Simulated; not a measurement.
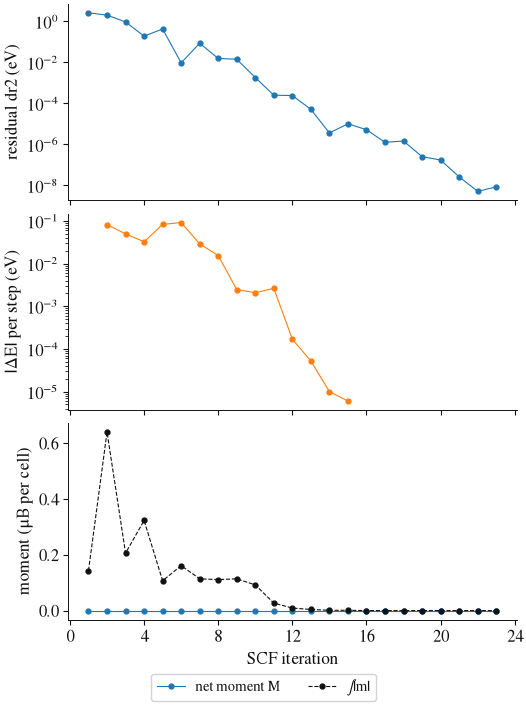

Figure. SCF iterations of a calculation: density residual dr2, step-to-step change of the Harris–Foulkes energy, magnetic moments. YbSe (Fm-3m, 4 atoms in the cell); DFT, r2SCAN, PAW, plane waves, scalar-relativistic; cutoff 500 eV, 6×4×5 k-mesh, Fermi–Dirac smearing of 0.1 eV, collinear spins. Setting under test: opposed moments ↑↓, no search for lower states. Energy differences below 3 × 10⁻⁶ eV aren't drawn. dr2 is the charge part; the magnetisation has a residual of its own.

Converged, in 23 iterations. The residual falls unevenly and jumps up by a factor of two or more 3 times on the way down. The program keeps the magnetisation out of the quasi-Newton mixer until iteration 8 and then restarts the mixer with it. The program put off closing at iteration 21, as the moment had not settled. The residual starts near 3 and ends near 9 × 10⁻⁹ eV. The net moment stays at 0.00 μB per cell. ∫|m| ends at 0.0 μB, so the magnetism dies out.

Run time: the run behind this (4 atoms in its input) took 48 s on 2 threads (processor not recorded). The program was a development build.
